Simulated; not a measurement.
# Run report: ZrMo₃, single-point calculation

System: ZrMo₃ (8 atoms in the cell).
Method: DFT LDA, scalar-relativistic, plane waves, PAW, no spin polarisation.

The structure derives from an entry of the Crystallography Open Database.

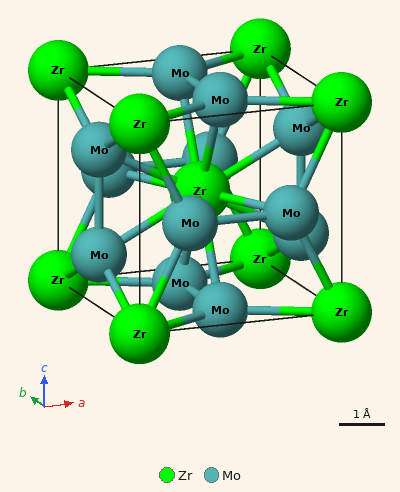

**Figure 1.** The structure as given in the input (ball-and-stick view of the cell of the calculation, seen slightly off an axis). Near neighbours in the crystal (not all of them lie inside the picture): Zr has 12 Mo at 2.71 Å; Mo has 2 Mo at 2.42 Å and 4 Zr at 2.71 Å.

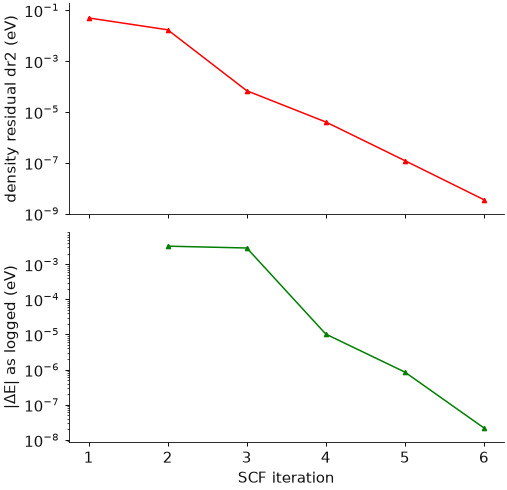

**Figure 2.** Convergence of the self-consistent field: density residual dr2 and size of the energy change against the SCF iteration. The residual falls at every step.

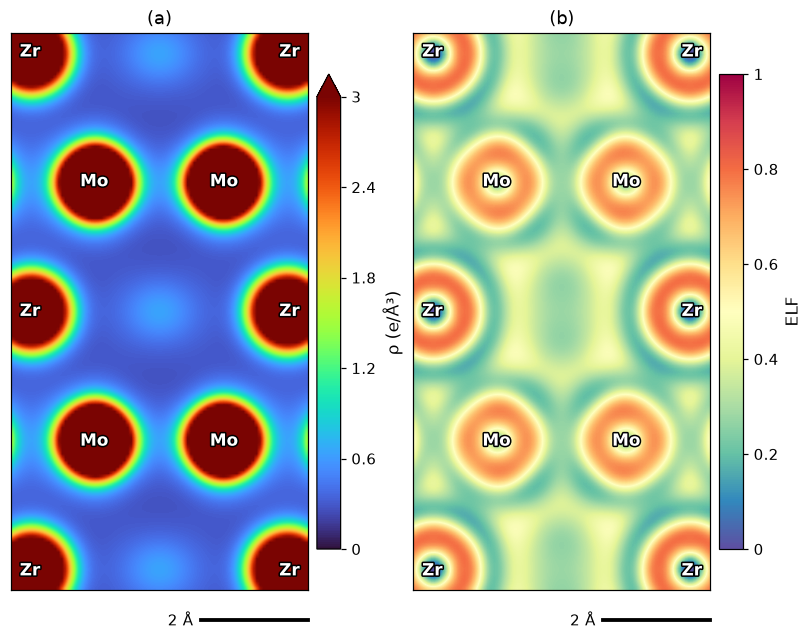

**Figure 3.** (a) valence electron density; (b) ELF on the (010) plane of the conventional cell. The section cuts through Zr and Mo sites. Mo–Mo (2.42 Å): ρ at the midpoint is about 0.64 e/Å³; the ELF is about 0.30 at the midpoint (no shared electron pair). Zr–Mo (2.71 Å): ρ at the midpoint is about 0.35 e/Å³; the ELF is about 0.20 at the midpoint; no shared electron pair. Away from the nuclei the density in this plane falls to 0.27 e/Å³ at its lowest. The strong features right at Zr and Mo lie inside the PAW spheres (semicore, d or f shells) and say nothing about bonding. The fields are those of the smooth PAW valence density.

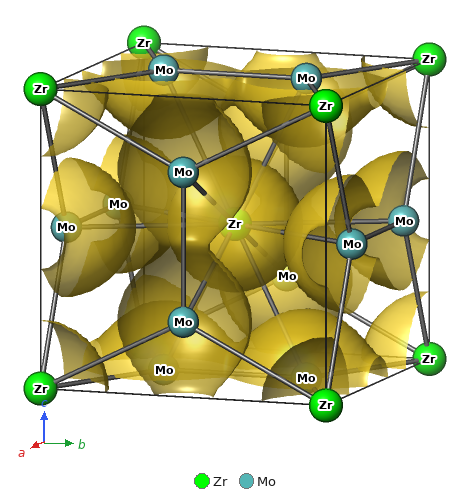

**Figure 4.** Isosurface of the valence electron density at 0.5 e/Å³ (yellow), seen slightly off an axis. Sticks mark near contacts. The outline is the cell set on symmetry axes. At this value the density is joined into chains; it holds about 80 % of the electrons treated as valence (semicore included). It is pinched off along the Zr–Mo (2.71 Å) contacts. On the grid the lowest density along these lines, outside the cores, is 0.64 e/Å³ (Mo–Mo, 2.42 Å) and 0.35 e/Å³ (Zr–Mo, 2.71 Å).

The input that produced these results follows, with the program's output.

Input file:
```yaml
crystal:
  lattice:
    - [4.8411145493, 0.0, 0.0]
    - [0.0, 4.8411145493, 0.0]
    - [0.0, 0.0, 4.8411145493]
  atoms:
    - { symbol: Zr, position: [0.0, 0.0, 0.0] }
    - { symbol: Zr, position: [0.5, 0.5, 0.5] }
    - { symbol: Mo, position: [0.25, 0.0, 0.5] }
    - { symbol: Mo, position: [0.5, 0.75, 0.0] }
    - { symbol: Mo, position: [0.75, 0.0, 0.5] }
    - { symbol: Mo, position: [0.5, 0.25, 0.0] }
    - { symbol: Mo, position: [0.0, 0.5, 0.75] }
    - { symbol: Mo, position: [0.0, 0.5, 0.25] }
basis:
  ecutwfc: 420
  fft_grid_basis: typed
kpoints:
  mp_grid: { grid: [8, 8, 8] }
hamiltonian:
  xc: lda
  pseudopotentials: { kind: paw }
scf:
  occupations: { method: gaussian, width: 0.05 }
output:
  forces: true
  stress: true
  eigenvalues: true
  bader: true
  write_density: true
  volumetric_format: npy
  elf: true
```

Run as:
```bash
dft run input.yaml --threads 2 --pin off --max-ram 4096MiB --backend cpu --events-out ev --progress --plain --runs-dir out
```

Log:
```
Engine: dft, aarch64-unknown-linux-gnu
Pseudopotentials: kind: paw
Pseudopotential: Zr, paw, valence charge 12, recommended cutoff 420 eV (normal), Zr.paw
Pseudopotential: Mo, paw, valence charge 14, recommended cutoff 420 eV (normal), Mo.paw
Functional definition: SPW92
  exchange = slater_x
  correlation = pw_c
Crystal: 8 atoms, lattice volume = 113.458 Å³
Basis set: ecut = 420 eV, 2205 PW (Γ)
Bands: 65, of which v1, the nominal top of the filled ones, is band 54 counted from 1 (53 counted from 0)
Symmetry: 48 space group operations
Space group: Pm-3n (ITA 223), of the structure as read, at distance tolerance 4.8e-5 Å
k-points: 35 of 512
Non-local potential: Zr, projectors of the file, l = 0: 3, l = 1: 2, l = 2: 2, l = 3: 2
Non-local potential: Mo, projectors of the file, l = 0: 3, l = 1: 2, l = 2: 2, l = 3: 1
PAW form: soft (Blöchl's): semilocal exchange-correlation on the pseudo side does not see the compensation charge
PAW frozen core: Zr, regenerated for the run's functional, and the local potential with it (the file was generated under x = pbe(κ = 0.804, μ = 0.2195149727645171), c = pbe(β = 0.06672455060314922))
PAW frozen core: Mo, regenerated for the run's functional, and the local potential with it (the file was generated under x = pbe(κ = 0.804, μ = 0.2195149727645171), c = pbe(β = 0.06672455060314922))
PAW one-centre angular grid: Zr, 590 points (default); XC on 64 Gauss nodes
PAW one-centre angular grid: Mo, 590 points (default); XC on 64 Gauss nodes
Initial density: superposition of atomic densities (neutral atoms: chi_scale 0, normalization atom), corrected by the library's trained network
Initial wavefunctions: pseudopotential atomic-orbital guess
Functional: x = slater, c = lda
SCF iter   1: F=—  HF=-37207.862841 eV  |F-HF|=—  |Δ(HF+E_count)|=         —  Δρ=1.01e-2  dr2=4.91e-2  ethr=1.77e-3  ⟨swp⟩=5.3  Hψ=7649  notcnv=0  defer=11
preconditioner: auto → Kerker (q_TF=auto, 2.706 Å⁻¹)  [metal: Δε(μ)=0.011 eV  Ē_g=9.351 eV  σ=0.050 eV  W_gap=0.12  n_scr=32 (ndim 8)  ℏωp=26.1 eV  f_vac=0.000  D(μ)=7.35/eV (n_scr^D=80)]
SCF iter   2: F=—  HF=-37207.859582 eV  |F-HF|=—  |Δ(HF+E_count)|=   3.26e-3  Δρ=5.80e-3  dr2=1.68e-2  ethr=4.54e-5  ⟨swp⟩=1.8  Hψ=2758  notcnv=0  defer=17
SCF iter   3: F=—  HF=-37207.856690 eV  |F-HF|=—  |Δ(HF+E_count)|=   2.89e-3  Δρ=3.98e-4  dr2=6.74e-5  ethr=1.55e-5  ⟨swp⟩=2.0  Hψ=2897  notcnv=0  defer=17
SCF iter   4: F=—  HF=-37207.856700 eV  |F-HF|=—  |Δ(HF+E_count)|=   1.02e-5  Δρ=7.06e-5  dr2=3.97e-6  ethr=6.24e-8  ⟨swp⟩=2.5  Hψ=4159  notcnv=0  defer=17
SCF iter   5: F=—  HF=-37207.856700 eV  |F-HF|=—  |Δ(HF+E_count)|=   8.45e-7  Δρ=1.17e-5  dr2=1.20e-7  ethr=3.67e-9  ⟨swp⟩=2.0  Hψ=3222  notcnv=0  defer=17
SCF iter   6: F=-37207.856700 eV  HF=-37207.856700 eV  |F-HF|=1.38e-9  |Δ(HF+E_count)|=   2.17e-8  Δρ=2.14e-6  dr2=3.48e-9  ethr=9.26e-11  ⟨swp⟩=8.5  Hψ=7790  notcnv=0
SCF 1 converged in 6 iterations: F = -37207.856700 eV  dr2 = 3.48e-9
  greatest PAW one-centre occupation: 0.999 electrons in one spin orbital (limit 2), on the Mo atom at site 7 (counted from 0), in its partial waves of l = 0
SCF converged after 6 iterations
Free energy (F): -37207.856700 eV
Harris-Foulkes:  -37207.856700 eV  (|F-HF|=1.38e-9)
Internal energy: -37207.847434 eV  (E = F + TS)
E sigma→0 (E₀):  -37207.852067 eV
Entropy (-TS):   -0.009266 eV (-1.158 meV/atom)
Fermi energy:    23.133457 eV
--- Per-component energies (eV) ---
  E_band       = -98.615192
  E_kinetic    = 3391.464259
  E_local      = -5221.487519  (includes V_loc(G=0)·N_el)
  E_nonlocal   = 1071.524808
  E_hartree    = 1754.566549
  E_xc         = -1439.504925
  E_vxc        = -1784.702397  (∫ρ·V_xc dr)
  E_paw        = -24244.383631  (= ΣΔE_a)
  E_vpaw       = -1064.546060  (= ΣTr[D̂ρ^β])
  E_aug_tail   = 0.000240  (compensation charges beyond the density's cutoff)
  E_ewald      = -12523.604913
  E_core_change = 3.577699  (= ΣΔE_core)
  E_smearing   = -0.009266  (= −TS)
  E_closure    = -0.000000  (closes the sum)
  Σ components = -37207.856700   (vs F -37207.856700, Δ=0.00e0)
--- Forces (eV/Å), atoms counted from 1 ---
  atom   1  Zr     0.00000000     0.00000000     0.00000000
  atom   2  Zr     0.00000000    -0.00000000     0.00000000
  atom   3  Mo    -0.00000000    -0.00000000     0.00000000
  atom   4  Mo     0.00000000     0.00000000     0.00000000
  atom   5  Mo     0.00000000     0.00000000     0.00000000
  atom   6  Mo    -0.00000000    -0.00000000     0.00000000
  atom   7  Mo     0.00000000    -0.00000000     0.00000000
  atom   8  Mo     0.00000000     0.00000000     0.00000000
  max |Σ_I F_I| component: 2.89e-17 eV/Å
--- Stress (GPa, compression-positive) ---
       46.203296       0.000000       0.000000
        0.000000      46.203296       0.000000
        0.000000       0.000000      46.203296
  P = ⅓ Tr σ = 46.2033 GPa (462.033 kbar)
--- Band table (eV; the first three rows and the last of 35) ---
  k-point 0: bands = ["-37.5627", "-37.4217", "-37.4217", "-37.0493", "-37.0493", "-37.0493", "-24.3535", "-24.3330", "-13.0339", "-13.0339", "-12.7682", "-11.9947", "-11.9947", "-11.9947", "-11.3790", "-11.3790", "-11.3790", "-11.3701", "-11.3701", "-11.3701", "-11.1932", "-11.1932", "-11.1932", "-10.3818", "-10.3818", "-10.3818", "-2.7026", "-2.7026", "-2.7026", "-2.6633", "-2.6633", "-2.6633", "16.3586", "18.0174", "18.0174", "18.5196", "18.5196", "18.5196", "19.1659", "19.9349", "19.9349", "19.9349", "19.9532", "20.0293", "20.7798", "20.7798", "20.7798", "21.3035", "21.3035", "22.6365", "22.6365", "22.8207", "22.8207", "22.8207", "24.0422", "24.0422", "24.0422", "24.4962", "24.4962", "24.4962", "25.1800", "25.1800", "25.1800", "25.8736", "25.8736"]
  k-point 1: bands = ["-37.5542", "-37.4257", "-37.4112", "-37.0654", "-37.0493", "-37.0493", "-24.3536", "-24.3346", "-13.0323", "-12.9859", "-12.7399", "-11.9908", "-11.9908", "-11.9604", "-11.4387", "-11.4387", "-11.3818", "-11.3720", "-11.3070", "-11.3070", "-11.2024", "-11.2024", "-11.2004", "-10.4907", "-10.3819", "-10.3819", "-2.7148", "-2.6981", "-2.6981", "-2.6741", "-2.6614", "-2.6614", "16.5234", "17.8866", "18.1989", "18.5070", "18.5800", "18.5800", "19.2330", "19.7796", "19.7796", "19.9397", "19.9526", "20.2296", "20.3354", "20.8890", "20.8890", "21.2428", "21.4970", "22.4134", "22.7408", "22.7408", "22.8262", "23.0929", "23.6952", "23.6952", "24.1405", "24.1443", "24.8966", "24.8966", "25.0909", "25.1937", "25.1937", "25.7011", "25.8943"]
  k-point 2: bands = ["-37.5325", "-37.4374", "-37.3787", "-37.1109", "-37.0493", "-37.0493", "-24.3536", "-24.3390", "-13.0255", "-12.9387", "-12.5641", "-11.9816", "-11.9816", "-11.8664", "-11.4866", "-11.4866", "-11.4219", "-11.3521", "-11.2552", "-11.2552", "-11.2208", "-11.2201", "-11.2201", "-10.7940", "-10.3821", "-10.3821", "-2.7417", "-2.7025", "-2.6889", "-2.6889", "-2.6550", "-2.6550", "16.9802", "17.6737", "18.5328", "18.5724", "18.7272", "18.7272", "19.4160", "19.4911", "19.4911", "19.7661", "19.9503", "19.9529", "20.1591", "21.0343", "21.0343", "21.4035", "21.8315", "22.2215", "22.7593", "22.7593", "23.1271", "23.3350", "23.3511", "23.3511", "23.5601", "24.4276", "24.5868", "24.5868", "24.9317", "25.3728", "25.7106", "25.7106", "25.8551"]
  k-point 34: bands = ["-37.2630", "-37.2630", "-37.2630", "-37.2630", "-37.2630", "-37.2630", "-24.3628", "-24.3628", "-11.8483", "-11.8483", "-11.8483", "-11.8483", "-11.8483", "-11.8483", "-11.7720", "-11.7720", "-11.3765", "-11.3765", "-11.3765", "-11.3765", "-11.3765", "-11.3765", "-11.2882", "-11.2882", "-11.2882", "-11.2882", "-2.7158", "-2.7158", "-2.7158", "-2.7158", "-2.7158", "-2.7158", "18.7626", "18.7626", "18.7626", "18.7626", "18.7626", "18.7626", "20.0108", "20.0108", "20.0108", "20.0108", "20.6616", "20.6616", "20.7662", "20.7662", "20.7662", "20.7662", "20.7662", "20.7662", "22.7337", "22.7337", "22.7337", "22.7337", "22.7337", "22.7337", "24.4739", "24.4739", "24.4739", "24.4739", "24.4739", "24.4739", "27.0430", "27.0430", "27.0430"]
--- Bader charges: 8 sites ---
  site symbol  charge [e]  shift [e]
     0     Zr      0.8279     0.0005
     1     Zr      0.8279     0.0005
     2     Mo     -0.2760     0.0002
     3     Mo     -0.2760     0.0002
     4     Mo     -0.2760     0.0002
     5     Mo     -0.2760     0.0002
     6     Mo     -0.2760     0.0002
     7     Mo     -0.2760     0.0002
  estimated error of the sums over rays = 3.3e-4 e
```

Key numbers:

| quantity | value |
| --- | --- |
| outcome | converged |
| space group (tolerance 0.01 Å) | Pm-3n (223) |
| electrons treated | 108 |
| free energy | −37207.8567 eV |
| Fermi energy | 23.133 eV |
| gap on the k-point mesh | none (metallic) |
| pressure | 46.20 GPa |
| largest force (length of the vector) | under 0.001 eV/Å |
| hardware | 2 threads of Arm Neoverse N1, 98 GiB of memory available, shared host |
| wall time | 54 s (CPU time 1.8 min) |
| peak memory | 0.51 GiB |

Notes:

The cell is under a pressure of 46 GPa at this level, so it is not at its equilibrium volume.
